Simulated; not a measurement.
# Phonon dispersion of MoTe₂

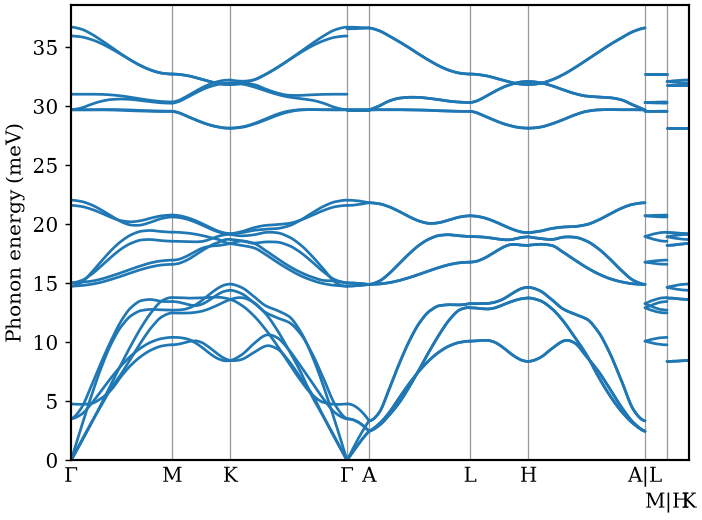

MoTe₂ in the hexagonal space group P6₃/mmc, with a = 3.473 Å and c = 13.777 Å. The phonons were computed with LDA by linear response on a 3 × 3 × 1 mesh of wavevectors, at the computed lattice constants.

The primitive cell holds six atoms, which makes 18 branches: three acoustic ones and 15 optical ones. On the lines shown the spectrum ends at 36.7 meV, at Γ. Between 22.1 and 28.2 meV there are no modes; this gap parts the lower 12 branches from the upper 6 on these lines. The zero-point energy comes to 30 meV per atom.

Along one cell axis the force constants reach over a single cell, so the dispersion in that direction is only rough.

Run time: 2.8 min on 4 threads of AMD EPYC 7B13 (Zen 3), shared host (DFPT phonons, LDA, Te2Mo, 6 atoms, k-mesh 9×9×2, cutoff 420 eV, q-mesh 3×3×1).
